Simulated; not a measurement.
## Geometry relaxation of CH5AlOS

- system: CH5AlOS
- method: RKS PBE0-D4/def2-SVP

The input holds or restrains some coordinates. Forces given for the steps count only the free coordinates. Figures and captions count atoms from 1; the log counts them from 0 in places.

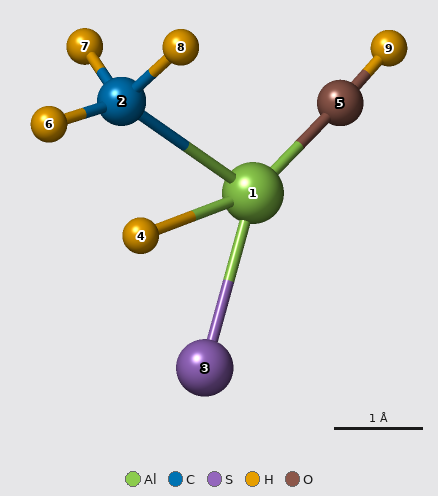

*The structure as given in the input (ball-and-stick view, seen at a tilt; atoms are numbered from 1 in the order of the input). Sticks mark near contacts.*

Bond lengths as drawn: Al–C 2.19 Å, Al–H 1.71 Å, Al–O 1.64 Å, Al–S 2.12 Å, C–H 1.09 Å and H–O 0.95 Å.

### The input
```yaml
crystal:
  periodic: [false, false, false]
  atoms:
    - {symbol: Al, position_ang: [-0.545800, -0.621200, -0.608300]}
    - {symbol: C, position_ang: [0.549300, 0.541800, 0.890500]}
    - {symbol: S, position_ang: [-1.316000, -2.147900, 0.640500]}
    - {symbol: H, position_ang: [-0.288100, -0.762400, 1.079200]}
    - {symbol: O, position_ang: [-0.423900, 0.019900, -2.109600]}
    - {symbol: H, position_ang: [0.737800, 0.497400, 1.962500]}
    - {symbol: H, position_ang: [0.086700, 1.513800, 0.701400]}
    - {symbol: H, position_ang: [1.529700, 0.538100, 0.406900]}
    - {symbol: H, position_ang: [-0.329700, 0.420500, -2.963100]}
basis:
  gaussian: {orbitals: def2-SVP}
hamiltonian: {xc: pbe0, dispersion: d4}
relax: {f_tol: 0.04, max_steps: 150, escape_saddle: false, constraints: [{distance: [1, 3]}, {distance: [0, 1]}, {distance: [2, 3]}]}
```

Run on 4 threads of Arm Neoverse V1, 23 GiB of memory available, shared host.

Command:
```bash
dft run in.yaml --threads 4 --pin off --events-out ev --progress --plain --max-ram 9574MiB
```

### Output
```
Functional definition: PBE0
  name "PBE0"
  cite "Adamo & Barone, J. Chem. Phys. 110, 6158 (1999) doi:10.1063/1.478522"
  cite "Perdew, Burke & Ernzerhof, Phys. Rev. Lett. 77, 3865 (1996) doi:10.1103/PhysRevLett.77.3865"
  parent pbe
  parameter a = 0.25
  parameter kappa = 0.804
  parameter beta = 0.06672455060314922
  exchange = (1 - a)*pbe_x(kappa = kappa, mu = beta*pi^2/3) + a*exact_x
  correlation = pbe_c(beta = beta)
920 factors; integrals over basis functions are off by at most 3.4e-4 eV
mean field evaluation 1: about -20572.4051 eV, gradient 6.3e1 eV
mean field evaluation 2: about -20563.1833 eV, gradient 9.2e1 eV
mean field evaluation 4: about -20580.4066 eV, gradient 3.6e0 eV
mean field evaluation 8: about -20580.4571 eV, gradient 7.0e-2 eV
mean field evaluation 16: about -20580.4571 eV, gradient 2.4e-5 eV
mean field -20580.45707036 eV, -756.3178474008 hartree, gradient 2.4e-5 eV, S^2 0.000000; 0 other end points of the search recorded, 0 dependent functions left out
the calculation of the forces begins
reference -20580.45709773 eV, -756.3178484066 hartree; 24, 24 occupied and 65, 65 virtual orbitals, 920 factors
relax step   1: F+E_penalty+E_count = -20580.60210135 eV  Δ(F+E_penalty+E_count) = +0.000e0 eV  max|allowed force component| = 8.589e-1 eV/Å  Δτ_max = 0.0000 Å  (26 SCF iters, accepted)
  distance C 1 - H 3 held at 1.561340 Å   reaction = +3.0305e-1 eV/Å
  distance Al 0 - C 1 held at 2.190483 Å   reaction = +7.3956e-1 eV/Å
  distance S 2 - H 3 held at 1.780069 Å   reaction = +9.7457e-1 eV/Å
these checks for a lower state are left out or cut short: starts, cluster_reference, orbital_swaps, neighbouring_geometries, increment
920 factors; integrals over basis functions are off by at most 5.4e-4 eV
mean field -20580.53196458 eV, -756.3205997127 hartree, gradient 9.7e-6 eV, S^2 0.000000; 0 other end points of the search recorded, 0 dependent functions left out
the calculation of the forces begins
reference -20580.53199189 eV, -756.3206007164 hartree; 24, 24 occupied and 65, 65 virtual orbitals, 920 factors
relax step   2: F+E_penalty+E_count = -20580.67779911 eV  Δ(F+E_penalty+E_count) = -7.570e-2 eV  max|allowed force component| = 3.079e-1 eV/Å  Δτ_max = 0.1038 Å  (29 SCF iters, accepted)
  distance C 1 - H 3 held at 1.561340 Å   reaction = +2.4220e-3 eV/Å
  distance Al 0 - C 1 held at 2.190483 Å   reaction = +9.4511e-1 eV/Å
  distance S 2 - H 3 held at 1.780069 Å   reaction = +8.1186e-1 eV/Å
these checks for a lower state are left out or cut short: starts, cluster_reference, orbital_swaps, neighbouring_geometries, increment
920 factors; integrals over basis functions are off by at most 5.7e-4 eV
mean field -20580.53586099 eV, -756.3207429032 hartree, gradient 8.8e-6 eV, S^2 0.000000; 0 other end points of the search recorded, 0 dependent functions left out
the calculation of the forces begins
reference -20580.53588835 eV, -756.3207439087 hartree; 24, 24 occupied and 65, 65 virtual orbitals, 920 factors
relax step   3: F+E_penalty+E_count = -20580.68144050 eV  Δ(F+E_penalty+E_count) = -3.641e-3 eV  max|allowed force component| = 1.146e-1 eV/Å  Δτ_max = 0.0222 Å  (31 SCF iters, accepted)
  distance C 1 - H 3 held at 1.561340 Å   reaction = +3.4487e-2 eV/Å
  distance Al 0 - C 1 held at 2.190483 Å   reaction = +9.0366e-1 eV/Å
  distance S 2 - H 3 held at 1.780069 Å   reaction = +9.0290e-1 eV/Å
these checks for a lower state are left out or cut short: starts, cluster_reference, orbital_swaps, neighbouring_geometries, increment
920 factors; integrals over basis functions are off by at most 6.2e-4 eV
mean field evaluation 32: about -20580.5219 eV, gradient 3.4e-3 eV
mean field -20580.53701788 eV, -756.3207854181 hartree, gradient 8.7e-6 eV, S^2 0.000000; 0 other end points of the search recorded, 0 dependent functions left out
the calculation of the forces begins
reference -20580.53704530 eV, -756.3207864258 hartree; 24, 24 occupied and 65, 65 virtual orbitals, 920 factors
relax step   4: F+E_penalty+E_count = -20580.68237740 eV  Δ(F+E_penalty+E_count) = -9.369e-4 eV  max|allowed force component| = 2.016e-2 eV/Å  Δτ_max = 0.0251 Å  (30 SCF iters, accepted)
  distance C 1 - H 3 held at 1.561340 Å   reaction = +4.6424e-2 eV/Å
  distance Al 0 - C 1 held at 2.190483 Å   reaction = +8.6006e-1 eV/Å
  distance S 2 - H 3 held at 1.780069 Å   reaction = +9.8542e-1 eV/Å
```

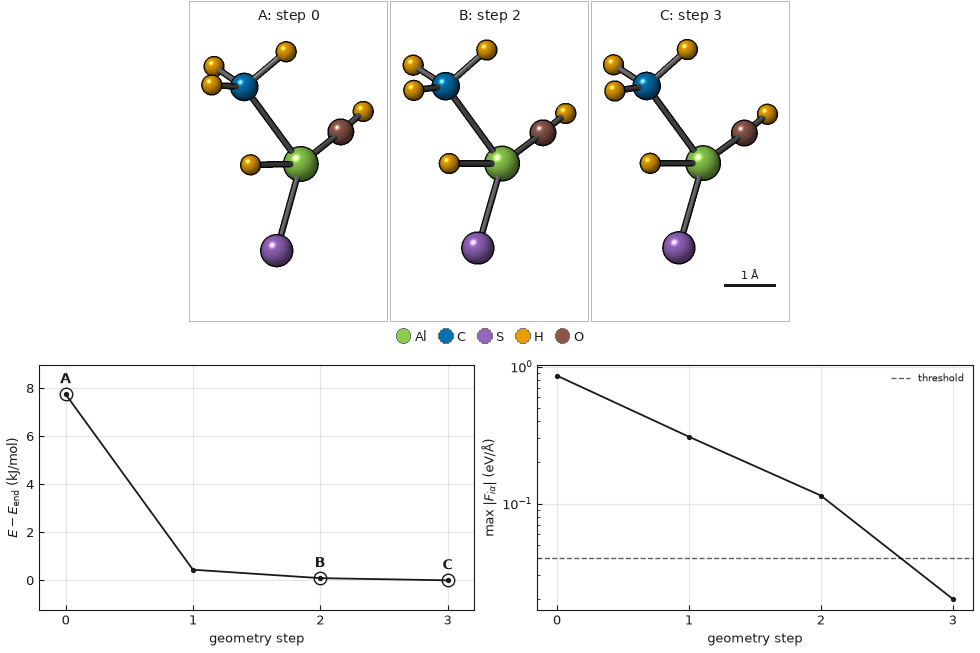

*Frames of the restrained relaxation (ball-and-stick view, seen at a tilt) above the curves, on which the letters mark them (the first geometry is step 0 here and step 1 in the log).*

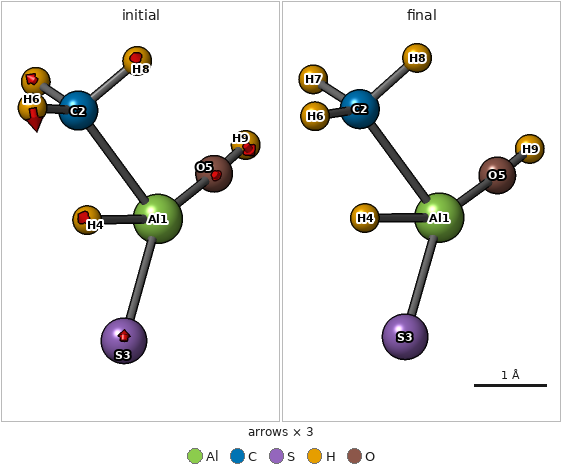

*Before (left) and after (right) the restrained relaxation, at one scale (ball-and-stick view, seen at a tilt). The red arrows give the displacements, magnified 3 times.*

After 3 geometry steps the energy has fallen by 7.75 kJ/mol. Largest force component: 0.86 eV/Å at the start, 0.02 eV/Å at the end. The largest move after the best rigid fit is that of H6, 0.12 Å. By element the largest moves are H 0.12 Å, S 0.06 Å, O 0.05 Å, C 0.03 Å, Al 0.02 Å. Among the contacts that change: Al1–H4 1.713 → 1.796 Å, Al1–S3 2.117 → 2.083 Å, Al1–O5 1.637 → 1.652 Å, C2–H6 1.089 → 1.103 Å. Among the angles that change: Al1–C2–H6 137.6° → 130.2°, Al1–C2–H7 98.2° → 101.2°, H7–C2–H8 107.8° → 110.1°. (Atoms are counted from 1 in the order of the input.)

```
920 factors; integrals over basis functions are off by at most 6.2e-4 eV
mean field -20580.53701788 eV, -756.3207854181 hartree, gradient 8.7e-6 eV, S^2 0.000000; 1 other end points of the search recorded, 0 dependent functions left out
the calculation of the forces begins
reference -20580.53704530 eV, -756.3207864258 hartree; 24, 24 occupied and 65, 65 virtual orbitals, 920 factors
Total energy: -20580.68240483 eV, -756.3261282898 hartree
Atom 0 at    -0.538231    -0.606294    -0.622697 Å, force     0.435323     0.465508     0.570705 eV/Å
Atom 1 at     0.557989     0.558651     0.873773 Å, force    -0.459020    -0.496135    -0.583261 eV/Å
Atom 2 at    -1.286918    -2.099323     0.622160 Å, force     0.565824     0.753348     0.287163 eV/Å
Atom 3 at    -0.262760    -0.741199     1.146800 Å, force    -0.541566    -0.715330    -0.296531 eV/Å
Atom 4 at    -0.444178     0.003502    -2.155668 Å, force     0.009534     0.008732     0.020162 eV/Å
Atom 5 at     0.671106     0.396772     1.959164 Å, force     0.001686     0.001075     0.005385 eV/Å
Atom 6 at     0.097975     1.553342     0.750912 Å, force     0.004034    -0.004481    -0.000809 eV/Å
Atom 7 at     1.575235     0.556315     0.448056 Å, force    -0.006420     0.000438    -0.000640 eV/Å
Atom 8 at    -0.370218     0.378235    -3.022500 Å, force    -0.009395    -0.013155    -0.002176 eV/Å
Dipole moment:     0.384521     0.688209    -0.383464 e Å
```

### Trajectory as extended XYZ (Å, eV, eV/Å), 4 frames, from step=1 to step=4
```
9
Properties=species:S:1:pos:R:3:forces:R:3 step=1 energy=-20580.60210
Al   -0.5458   -0.6212   -0.6083   -0.0438  -0.3579   0.9649
C     0.5493    0.5418    0.8905   -0.5772  -0.6108  -0.8894
S    -1.3160   -2.1479    0.6405    0.7841   1.2628  -0.3420
H    -0.2881   -0.7624    1.0792   -0.1901  -0.4492   0.5821
O    -0.4239    0.0199   -2.1096    0.0604   0.2280  -0.4498
H     0.7378    0.4974    1.9625   -0.1242  -0.2967   0.3743
H     0.0867    1.5138    0.7014   -0.2361   0.3176  -0.0685
H     1.5297    0.5381    0.4069    0.3389  -0.0730  -0.1822
H    -0.3297    0.4205   -2.9631   -0.0118  -0.0209   0.0107
9
Properties=species:S:1:pos:R:3:forces:R:3 step=2 energy=-20580.67780
Al   -0.5467   -0.6203   -0.6147    0.4655   0.4651   0.7091
C     0.5546    0.5545    0.8703   -0.4676  -0.5021  -0.6240
S    -1.2910   -2.1067    0.6246    0.4684   0.5888   0.3510
H    -0.2661   -0.7459    1.1406   -0.4600  -0.6125  -0.2308
O    -0.4352    0.0091   -2.1283    0.0194   0.1249  -0.3079
H     0.6792    0.4119    1.9566    0.0173   0.0302  -0.0160
H     0.0921    1.5447    0.7185   -0.0282  -0.0249   0.0624
H     1.5615    0.5527    0.4192   -0.0005  -0.0482   0.0554
H    -0.3485    0.4000   -2.9868   -0.0143  -0.0212   0.0007
9
Properties=species:S:1:pos:R:3:forces:R:3 step=3 energy=-20580.68144
Al   -0.5421   -0.6134   -0.6191    0.4412   0.4547   0.6512
C     0.5557    0.5561    0.8726   -0.4667  -0.5043  -0.6124
S    -1.2891   -2.1032    0.6245    0.5222   0.6797   0.3030
H    -0.2640   -0.7444    1.1456   -0.5000  -0.6527  -0.2761
O    -0.4390    0.0075   -2.1426    0.0122   0.0533  -0.1146
H     0.6774    0.4079    1.9585    0.0054   0.0061   0.0014
H     0.0923    1.5475    0.7335    0.0013  -0.0144   0.0262
H     1.5669    0.5509    0.4317   -0.0047  -0.0081   0.0281
H    -0.3582    0.3912   -3.0048   -0.0109  -0.0142  -0.0068
9
Properties=species:S:1:pos:R:3:forces:R:3 step=4 energy=-20580.68238
Al   -0.5382   -0.6063   -0.6227    0.4353   0.4655   0.5707
C     0.5580    0.5587    0.8738   -0.4590  -0.4961  -0.5833
S    -1.2869   -2.0993    0.6222    0.5658   0.7533   0.2872
H    -0.2628   -0.7412    1.1468   -0.5416  -0.7153  -0.2965
O    -0.4442    0.0035   -2.1557    0.0095   0.0087   0.0202
H     0.6711    0.3968    1.9592    0.0017   0.0011   0.0054
H     0.0980    1.5533    0.7509    0.0040  -0.0045  -0.0008
H     1.5752    0.5563    0.4481   -0.0064   0.0004  -0.0006
H    -0.3702    0.3782   -3.0225   -0.0094  -0.0132  -0.0022
```

### Summary

- outcome: converged under the restraints of the input
- total energy: −20580.6824 eV
- mean-field energy: −20580.5370 eV
- dispersion energy: −0.1454 eV
- SCF solution under orbital rotations: stable
- largest force (length of the vector) at the end, held atoms and coordinates included: 0.985 eV/Å
- dipole moment: 4.21 D
- wall time: 6.5 s (CPU time 22 s)
- peak memory: 0.18 GiB
